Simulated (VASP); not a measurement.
# ZnCu2SnSe4: formation energy of Te on the Se site, part 2 of 5

Aim: the formation energy and local structure of Te on the Se site in ZnCu2SnSe4. The start is a computed cell from the Materials Project.

VASP 6.6.1, plane waves and PAW; the level of theory is named at each step.

So far. Step 2 (The host at zero pressure): The run ended after 5 ionic steps, 0.106 eV below its first step, once forces and stress met EDIFFG = -0.02. The relaxed cell has a = 5.666, c = 11.293 Å (conventional setting).

## 3. Relax the host again, on a new basis

Level of this step: PBEsol, no spin polarisation; plane waves and PAW (Sn, Se, Zn, Cu) (VASP).

The volume changed by more than 5 %, so the plane waves of the start no longer fit; a second relaxation removes that error.

Contents of INCAR:

```
SYSTEM = ZnCu2SnSe4
PREC = Accurate
ENCUT = 390
EDIFF = 1E-06
NELM = 120
ISMEAR = 0
SIGMA = 0.05
LREAL = .FALSE.
ALGO = Normal
GGA = PS
NBANDS = 39
LASPH = .TRUE.
LORBIT = 11
LWAVE = .FALSE.
LCHARG = .FALSE.
KPAR = 4
IBRION = 2
NSW = 30
ISIF = 3
EDIFFG = -0.02
POTIM = 0.4
```

Contents of POSCAR:

```
ZnCu2SnSe4
1.0
   -2.8330555260      2.8330555280      5.6466597028
    2.8330555260     -2.8330555280      5.6466597028
    2.8330555280      2.8330555260     -5.6466597028
Sn Se Zn Cu
1 4 1 2
Direct
    0.5000000000      0.5000000000      0.0000000000
    0.3603281941      0.8915168019      0.9901974402
    0.9013193617      0.3701307539      0.0098025598
    0.1084831981      0.0986806383      0.4688113922
    0.6298692461      0.6396718059      0.5311886078
    0.7500000000      0.2500000000      0.5000000000
    0.0000000000      0.0000000000      0.0000000000
    0.2500000000      0.7500000000      0.5000000000
```

Contents of KPOINTS:

```
Automatic mesh
0
Gamma
5 5 5
0 0 0
```

The projector-augmented-wave data sets are Sn, Se, Zn and Cu (PBE family, release 64).

Started as:

```
mpirun -np 4 vasp_std
```

Output:

```text
[banner, memory and clock lines left out]
running    4 mpi-ranks, on    1 nodes
 distrk:  each k-point on    1 cores,    4 groups
 distr:  one band on    1 cores,    1 groups

 POSCAR found type information on POSCAR SnSeZnCu
 POSCAR found :  4 types and       8 ions
 [... a notice as in an earlier step ...]

 LDA part: xc-table for (Slater+PW92), standard interpolation
 POSCAR, INCAR and KPOINTS ok, starting setup
 FFT: planning ... GRIDC
 FFT: planning ... GRID_SOFT
 FFT: planning ... GRID
 WAVECAR not read
 entering main loop
       N       E                     dE             d eps       ncg     rms          rms(c)
DAV:   1     0.465256308308E+03    0.46526E+03   -0.21811E+04  1638   0.137E+03
DAV:   2     0.244061914050E+02   -0.44085E+03   -0.42372E+03  1666   0.345E+02
DAV:   3    -0.320671726090E+02   -0.56473E+02   -0.55023E+02  2260   0.141E+02
DAV:   4    -0.349151098969E+02   -0.28479E+01   -0.28218E+01  2174   0.322E+01
DAV:   5    -0.350140150737E+02   -0.98905E-01   -0.98790E-01  2173   0.580E+00    0.139E+01
DAV:   6    -0.354778810074E+02   -0.46387E+00   -0.43589E+01  2345   0.122E+02    0.109E+01
DAV:   7    -0.327594824890E+02    0.27184E+01   -0.10718E+01  2261   0.888E+01    0.506E+00
DAV:   8    -0.329150658329E+02   -0.15558E+00   -0.48816E+00  2573   0.341E+01    0.341E+00
DAV:   9    -0.328015304865E+02    0.11354E+00   -0.13079E+00  2294   0.222E+01    0.665E-01
DAV:  10    -0.327983885582E+02    0.31419E-02   -0.80127E-02  2398   0.639E+00    0.255E-01
DAV:  11    -0.327990861021E+02   -0.69754E-03   -0.11170E-02  2582   0.239E+00    0.228E-01
DAV:  12    -0.327988817878E+02    0.20431E-03   -0.32448E-03  2574   0.146E+00    0.498E-02
DAV:  13    -0.327989274928E+02   -0.45705E-04   -0.59698E-04  2422   0.222E-01    0.207E-02
DAV:  14    -0.327989271726E+02    0.32021E-06   -0.35578E-05  2509   0.907E-02    0.846E-03
DAV:  15    -0.327989305687E+02   -0.33961E-05   -0.16558E-05  2422   0.438E-02    0.460E-03
DAV:  16    -0.327989302135E+02    0.35523E-06   -0.17103E-06  1234   0.310E-02
   1 F= -.32798930E+02 E0= -.32798645E+02  d E =-.327989E+02
 curvature:   0.00 expect dE= 0.000E+00 dE for cont linesearch  0.000E+00
 trial: gam= 0.00000 g(F)=  0.281E-04 g(S)=  0.415E-04 ort = 0.000E+00 (trialstep = 0.100E+01)
 search vector abs. value=  0.696E-04
 reached required accuracy - stopping structural energy minimisation
```

Run time: 29 s. Hardware: 4 MPI ranks of Intel Xeon 6975P-C (Granite Rapids), shared host; peak memory 1.6 GiB.

Parts of OUTCAR (step 3):

```text
  LATTYP: Found a body centered tetragonal cell.
 ALAT       =     5.6661110540
 C/A-ratio  =     1.9931341440

The static configuration has the point symmetry S_4 .

 Found     21 irreducible k-points:

   ENCUT  =  390.0 eV  28.66 Ry    5.35 a.u.  11.15 11.15 11.15*2*pi/ulx,y,z

   NELECT =      62.0000    total number of electrons

 E-fermi :   3.6117

 k-point     1 :       0.0000    0.0000    0.0000
  band No.  band energies     occupation
    ...
     28       1.9020      2.00000
     29       3.3469      2.00000
     30       3.5859      1.53484
     31       3.5859      1.53483
     32       3.6148      0.93089
     33       5.1747      0.00000
     34       5.8220      0.00000
     35       6.9571      0.00000
     36       6.9571      0.00000
     37       7.9511      0.00000
    ...

 k-point     2 :       0.2000    0.0000    0.0000
  band No.  band energies     occupation
    ...
     27       1.8640      2.00000
     28       2.0327      2.00000
     29       2.5325      2.00000
     30       3.2093      2.00000
     31       3.4349      2.00000
     32       4.4380      0.00000
     33       5.7611      0.00000
     34       6.1617      0.00000
     35       6.6362      0.00000
     36       6.7479      0.00000
    ...

  Total       -0.0129817     -0.0129817      0.0909103      0.0000000      0.0000000      0.0000000
  in kB       -0.1147306     -0.1147306      0.8034559      0.0000000      0.0000000      0.0000000
  external PRESSURE =       0.1913316 kB  Pullay stress =       0.0000000 kB

 POSITION                                       TOTAL-FORCE (eV/Angst)
 -----------------------------------------------------------------------------------
      0.00000      0.00000      5.64666         0.000000     -0.000000     -0.000000
      4.31017      1.30040      1.47743         0.001323     -0.002816     -0.013137
     -1.47712      1.53266      7.12409        -0.001323      0.002816     -0.013137
      1.30040      1.35594     -1.47743        -0.002816     -0.001323      0.013137
      1.53266      1.47712      4.16922         0.002816      0.001323      0.013137
      0.00000      2.83306      2.82333         0.000000     -0.000000     -0.000000
      0.00000      0.00000      0.00000         0.000000     -0.000000     -0.000000
      2.83306     -0.00000      2.82333        -0.000000     -0.000000     -0.000000
 -----------------------------------------------------------------------------------
    total drift:                               -0.000001     -0.000000      0.000007

  FREE ENERGIE OF THE ION-ELECTRON SYSTEM (eV)
  ---------------------------------------------------
  free  energy   TOTEN  =       -32.7989302135 eV

  energy  without entropy=      -32.7983590573  energy(sigma->0) =      -32.79864464

 total charge
# of ion       s       p       d       tot
------------------------------------------
    1        1.379   1.539   0.233   3.151
    2        1.453   2.357   0.050   3.859
    3        1.453   2.357   0.050   3.859
    4        1.453   2.357   0.050   3.859
    5        1.453   2.357   0.050   3.859
    6        0.553   0.457   9.780  10.790
    7        0.388   0.365   9.252  10.005
    8        0.389   0.372   9.252  10.014
--------------------------------------------------
tot          8.522  12.159  28.715  49.396

[... 5 parts as in an earlier step ...]

[... 7 further parts left out ...]
```

CONTCAR:

```
ZnCu2SnSe4
   1.00000000000000
    -2.8330555259999999    2.8330555280000000    5.6466597028000001
     2.8330555259999999   -2.8330555280000000    5.6466597028000001
     2.8330555280000000    2.8330555259999999   -5.6466597028000001
  Sn              Se              Zn              Cu
     1     4     1     2
Direct
     0.5000000000000000    0.5000000000000000    0.0000000000000000
     0.3603281940999992    0.8915168019000035    0.9901974401999993
     0.9013193616999970    0.3701307538999998    0.0098025598000007
     0.1084831980999965    0.0986806383000030    0.4688113922000028
     0.6298692461000002    0.6396718059000008    0.5311886077999972
     0.7500000000000000    0.2500000000000000    0.5000000000000000
     0.0000000000000000    0.0000000000000000    0.0000000000000000
     0.2500000000000000    0.7500000000000000    0.5000000000000000
```

Little changed from the start: no atom moved by 0.005 Å and no cell edge by 0.1 %.

This step gave:

| Item | Value |
| --- | --- |
| electronic cycles | 16 |
| free energy (TOTEN) | -32.80 eV |
| energy at zero smearing | -32.80 eV |
| Fermi energy | 3.612 eV |

The start already met the threshold, so nothing moved.

## 4. The supercell without the defect

System of this step: ZnCu2SnSe4. It takes space group I-4 (No. 82, tetragonal). The conventional cell has a = 5.666 Å, b = 5.666 Å, c = 11.293 Å, α = 90.00°, β = 90.00°, γ = 90.00°. Nearest to Sn lie 4 Se at 2.59 Å. Nearest to Se lie 2 Cu at 2.38 to 2.39 Å and 1 Zn at 2.45 Å and 1 Sn at 2.59 Å. Nearest to Zn lie 4 Se at 2.45 Å. Nearest to Cu lie 4 Se at 2.39 Å. Cu has 4 Se at 2.38 Å nearest. Farther neighbours and most contacts between anions are not listed.

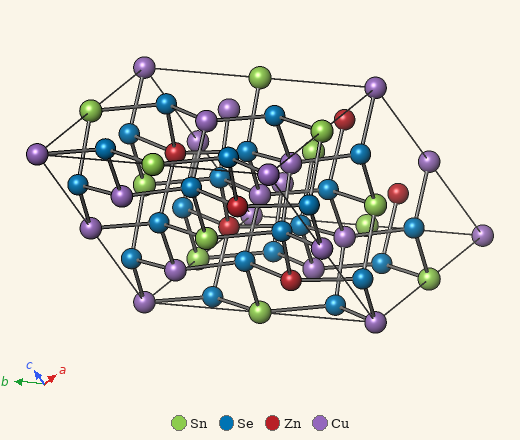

The cell of this step (tin green, selenium blue, zinc red, copper purple). Bonds to atoms that aren't drawn are left out. Some periodic images of atoms are drawn too.

The same cell, mesh and cutoff without the defect give the energy to subtract and, in a gapped host, the band edges to count from, so that most errors cancel.

Contents of INCAR:

```
SYSTEM = ZnCu2SnSe4
PREC = Normal
ENCUT = 300
EDIFF = 1E-05
NELM = 120
ISMEAR = 1
SIGMA = 0.2
LREAL = Auto
ALGO = Fast
GGA = PS
NBANDS = 148
LASPH = .TRUE.
LORBIT = 11
LWAVE = .FALSE.
LCHARG = .FALSE.
KPAR = 4
```

Contents of POSCAR:

```
ZnCu2SnSe4
1.0
    0.0000000000      0.0000000000     11.2933194056
    5.6661110520     -5.6661110560      0.0000000000
    5.6661110560      5.6661110520    -11.2933194056
Sn Se Zn Cu
4 16 4 8
Direct
    0.5000000000      0.0000000000      0.0000000000
    0.5000000000      0.0000000000      0.5000000000
    0.0000000000      0.5000000000      0.0000000000
    0.0000000000      0.5000000000      0.5000000000
    0.6259224980      0.2655943039      0.4950987201
    0.6259224980      0.2655943039      0.9950987201
    0.1259224980      0.7655943039      0.4950987201
    0.1259224980      0.7655943039      0.9950987201
    0.6357250578      0.7344056961      0.0049012799
    0.6357250578      0.7344056961      0.5049012799
    0.1357250578      0.2344056961      0.0049012799
    0.1357250578      0.2344056961      0.5049012799
    0.1035819182      0.9950987201      0.2344056961
    0.1035819182      0.9950987201      0.7344056961
    0.6035819182      0.4950987201      0.2344056961
    0.6035819182      0.4950987201      0.7344056961
    0.6347705260      0.0049012799      0.2655943039
    0.6347705260      0.0049012799      0.7655943039
    0.1347705260      0.5049012799      0.2655943039
    0.1347705260      0.5049012799      0.7655943039
    0.5000000000      0.7500000000      0.2500000000
    0.5000000000      0.7500000000      0.7500000000
    0.0000000000      0.2500000000      0.2500000000
    0.0000000000      0.2500000000      0.7500000000
    0.0000000000      0.0000000000      0.0000000000
    0.0000000000      0.0000000000      0.5000000000
    0.5000000000      0.5000000000      0.0000000000
    0.5000000000      0.5000000000      0.5000000000
    0.5000000000      0.2500000000      0.2500000000
    0.5000000000      0.2500000000      0.7500000000
    0.0000000000      0.7500000000      0.2500000000
    0.0000000000      0.7500000000      0.7500000000
```

Contents of KPOINTS:

```
Automatic mesh
0
Gamma
4 4 4
0 0 0
```

Started as:

```
mpirun -np 4 vasp_std
```

Output:

```text
[banner, memory and clock lines left out]
running    4 mpi-ranks, on    1 nodes
 distrk:  each k-point on    1 cores,    4 groups
 distr:  one band on    1 cores,    1 groups

 POSCAR found type information on POSCAR SnSeZnCu
 POSCAR found :  4 types and      32 ions
 [... a notice as in an earlier step ...]

 LDA part: xc-table for (Slater+PW92), standard interpolation
 POSCAR, INCAR and KPOINTS ok, starting setup
 FFT: planning ... GRIDC
 FFT: planning ... GRID_SOFT
 FFT: planning ... GRID
 WAVECAR not read
 entering main loop
       N       E                     dE             d eps       ncg     rms          rms(c)
DAV:   1     0.185143019616E+04    0.18514E+04   -0.71791E+04  5328   0.117E+03
DAV:   2     0.175411282992E+03   -0.16760E+04   -0.16118E+04  5420   0.337E+02
DAV:   3    -0.113954667342E+03   -0.28937E+03   -0.27882E+03  6948   0.158E+02
DAV:   4    -0.139396777767E+03   -0.25442E+02   -0.24938E+02  7808   0.525E+01
DAV:   5    -0.140018773663E+03   -0.62200E+00   -0.61879E+00  7624   0.909E+00    0.278E+01
RMM:   6    -0.140425697758E+03   -0.40692E+00   -0.16170E+02  6108   0.643E+01    0.201E+01
RMM:   7    -0.131356493567E+03    0.90692E+01   -0.46793E+01  5757   0.380E+01    0.806E+00
RMM:   8    -0.131483872470E+03   -0.12738E+00   -0.79440E+00  6143   0.122E+01    0.554E+00
RMM:   9    -0.131169607981E+03    0.31426E+00   -0.34653E+00  6519   0.902E+00    0.152E+00
RMM:  10    -0.131159396102E+03    0.10212E-01   -0.76040E-01  6526   0.294E+00    0.510E-01
RMM:  11    -0.131181128211E+03   -0.21732E-01   -0.29714E-01  7150   0.943E-01    0.545E-01
RMM:  12    -0.131177824432E+03    0.33038E-02   -0.27068E-02  6952   0.700E-01    0.281E-01
RMM:  13    -0.131178554453E+03   -0.73002E-03   -0.15994E-02  7224   0.316E-01    0.148E-01
RMM:  14    -0.131179130407E+03   -0.57595E-03   -0.80976E-03  6829   0.185E-01    0.168E-01
RMM:  15    -0.131178338823E+03    0.79158E-03   -0.28991E-03  6162   0.252E-01    0.467E-02
RMM:  16    -0.131178466042E+03   -0.12722E-03   -0.16891E-03  7231   0.836E-02    0.354E-02
RMM:  17    -0.131178434656E+03    0.31386E-04   -0.18342E-04  6609   0.414E-02    0.161E-02
RMM:  18    -0.131178430655E+03    0.40009E-05   -0.13754E-04  5955   0.358E-02    0.134E-02
RMM:  19    -0.131178429832E+03    0.82347E-06   -0.25713E-05  4372   0.221E-02
   1 F= -.13117843E+03 E0= -.13118454E+03  d E =0.183174E-01
```

Wall time 2.6 min (4 MPI ranks); peak memory 2.7 GiB; 9.3 min of CPU time.

OUTCAR, selected parts (step 4):

```text
  LATTYP: Found a simple tetragonal cell.
 ALAT       =     8.0130910985
 C/A-ratio  =     1.4093586691

The static configuration has the point symmetry S_4 .

 Found     18 irreducible k-points:

   k-points           NKPTS =     18   k-points in BZ     NKDIM =     18   number of bands    NBANDS=    148

   dimension x,y,z NGX =    48 NGY =   36 NGZ =   60
   dimension x,y,z NGXF=    96 NGYF=   72 NGZF=  120

   ENCUT  =  300.0 eV  22.05 Ry    4.70 a.u.  15.95 11.32 19.56*2*pi/ulx,y,z

   NELECT =     248.0000    total number of electrons

 E-fermi :   3.6105

 k-point     1 :       0.0000    0.0000    0.0000
  band No.  band energies     occupation
    ...
    121       3.1708      2.00799
    122       3.3477      2.06876
    123       3.5871      1.19601
    124       3.5872      1.19513
    125       3.6166      0.94824
    126       3.7394      0.12187
    127       3.7394      0.12184
    128       4.4357     -0.00000
    129       5.1756     -0.00000
    130       5.2280     -0.00000
    ...

 k-point     2 :       0.2500    0.0000    0.0000
  band No.  band energies     occupation
    ...
    120       2.9066      2.00001
    121       2.9827      2.00008
    122       3.2027      2.01408
    123       3.4325      2.01911
    124       3.4589      1.95700
    125       4.0613     -0.00647
    126       4.2231     -0.00013
    127       4.2783     -0.00002
    128       4.5044     -0.00000
    129       5.5592     -0.00000
    ...

  Total       -0.8805544     -0.8805544     -0.3300872     -0.0000017      0.0000000      0.0000000
  in kB       -1.9455617     -1.9455617     -0.7293188     -0.0000038      0.0000000      0.0000000
  external PRESSURE =      -1.5401474 kB  Pullay stress =       0.0000000 kB

  energy-cutoff  :      300.00
  volume of cell :      725.14
      direct lattice vectors                 reciprocal lattice vectors
     0.000000000  0.000000000 11.293319406     0.088243946  0.088243946  0.088547925
     5.666111052 -5.666111056  0.000000000     0.088243946 -0.088243946  0.000000000
     5.666111056  5.666111052-11.293319406     0.088243946  0.088243946  0.000000000

 POSITION                                       TOTAL-FORCE (eV/Angst)
 -----------------------------------------------------------------------------------
      0.00000      0.00000      5.64666         0.000000     -0.000000     -0.000000
      2.83306      2.83306      0.00000         0.000000     -0.000000     -0.000000
      2.83306     -2.83306      0.00000         0.000000     -0.000000     -0.000000
      5.66611     -0.00000     -5.64666         0.000000     -0.000000     -0.000000
      4.31017      1.30040      1.47743         0.000844      0.004137     -0.015870
      7.14323      4.13345     -4.16922         0.000844      0.004137     -0.015870
      7.14323     -1.53266     -4.16922         0.000844      0.004137     -0.015870
      9.97628      1.30040     -9.81588         0.000844      0.004137     -0.015870
      4.18900     -4.13345      7.12409        -0.000844     -0.004137     -0.015870
      7.02205     -1.30040      1.47743        -0.000844     -0.004137     -0.015870
      1.35594     -1.30040      1.47743        -0.000844     -0.004137     -0.015870
      4.18900      1.53266     -4.16922        -0.000844     -0.004137     -0.015870
      6.96651     -4.31017     -1.47743         0.004137     -0.000844      0.015870
      9.79956     -1.47712     -7.12409         0.004137     -0.000844      0.015870
      4.13345     -1.47712      4.16922         0.004137     -0.000844      0.015870
      6.96651      1.35594     -1.47743         0.004137     -0.000844      0.015870
      1.53266      1.47712      4.16922        -0.004137      0.000844      0.015870
      4.36571      4.31017     -1.47743        -0.004137      0.000844      0.015870
      4.36571     -1.35594     -1.47743        -0.004137      0.000844      0.015870
      7.19877      1.47712     -7.12409        -0.004137      0.000844      0.015870
      5.66611     -2.83306      2.82333         0.000000     -0.000000     -0.000000
      8.49917     -0.00000     -2.82333         0.000000     -0.000000     -0.000000
      2.83306     -0.00000     -2.82333         0.000000     -0.000000     -0.000000
      5.66611      2.83306     -8.46999         0.000000     -0.000000     -0.000000
      0.00000      0.00000      0.00000         0.000000     -0.000000     -0.000000
      2.83306      2.83306     -5.64666         0.000000     -0.000000     -0.000000
      2.83306     -2.83306      5.64666         0.000000     -0.000000     -0.000000
      5.66611     -0.00000      0.00000         0.000000     -0.000000     -0.000000
      2.83306     -0.00000      2.82333         0.000000     -0.000000     -0.000000
      5.66611      2.83306     -2.82333         0.000000     -0.000000     -0.000000
      5.66611     -2.83306     -2.82333         0.000000     -0.000000     -0.000000
      8.49917     -0.00000     -8.46999         0.000000     -0.000000     -0.000000
 -----------------------------------------------------------------------------------
    total drift:                                0.000266      0.000356      0.000125

  FREE ENERGIE OF THE ION-ELECTRON SYSTEM (eV)
  ---------------------------------------------------
  free  energy   TOTEN  =      -131.1784298320 eV

  energy  without entropy=     -131.1967472672  energy(sigma->0) =     -131.18453564

 total charge
# of ion       s       p       d       tot
------------------------------------------
    1        1.379   1.538   0.233   3.150
    2        1.379   1.538   0.233   3.150
    3        1.379   1.538   0.233   3.150
    4        1.379   1.538   0.233   3.150
    5        1.453   2.354   0.050   3.857
    6        1.453   2.354   0.050   3.857
    7        1.453   2.354   0.050   3.857
    8        1.453   2.354   0.050   3.857
    9        1.453   2.354   0.050   3.857
   10        1.453   2.354   0.050   3.857
   11        1.453   2.354   0.050   3.857
   12        1.453   2.354   0.050   3.857
   13        1.453   2.354   0.050   3.857
   14        1.453   2.354   0.050   3.857
   15        1.453   2.354   0.050   3.857
   16        1.453   2.354   0.050   3.857
   17        1.453   2.354   0.050   3.857
   18        1.453   2.354   0.050   3.857
   19        1.453   2.354   0.050   3.857
   20        1.453   2.354   0.050   3.857
   21        0.554   0.457   9.773  10.784
   22        0.554   0.457   9.773  10.784
   23        0.554   0.457   9.773  10.784
   24        0.554   0.457   9.773  10.784
   25        0.388   0.365   9.255  10.008
   26        0.388   0.365   9.255  10.008
   27        0.388   0.365   9.255  10.008
   28        0.388   0.365   9.255  10.008
   29        0.389   0.372   9.255  10.017
   30        0.389   0.372   9.255  10.017
   31        0.389   0.372   9.255  10.017
   32        0.389   0.372   9.255  10.017
--------------------------------------------------
tot         34.085  48.595 114.861 197.541

[... 1 part as in an earlier step ...]

[... 7 further parts left out ...]
```

Numbers from this step:

```yaml
electronic_cycles: 19
electrons: 248
free_energy_toten: -131.1784 eV
energy_at_zero_smearing: -131.1845 eV
fermi_energy: 3.611 eV
```

A spacing of under 0.3 eV between levels on this mesh is not given as a gap, since the run was smeared as a metal.

The host is treated as a metal, as its relaxation found a gap under 0.3 eV or none, and only the neutral defect is run.

(Part 2 of 5 ends here.)

[Lines on the potential files, build, host, timing and source positions are cut from VASP's logs without a mark.]

[Logs are printed without paths, hosts, clocks, repeated set-up lines and the standing remarks that a program may print on its own settings, such as how far it seeks lower states.]

[Hosts, paths, dates, database ids (printed as entryN), source tags and the programs' standing remarks are cut or masked in the printed files.]

[Runs that stopped without an error message from VASP are left out.]

[In band tables of VASP the shares of atoms and orbitals are scaled to a sum of 1 inside the atoms' spheres.]
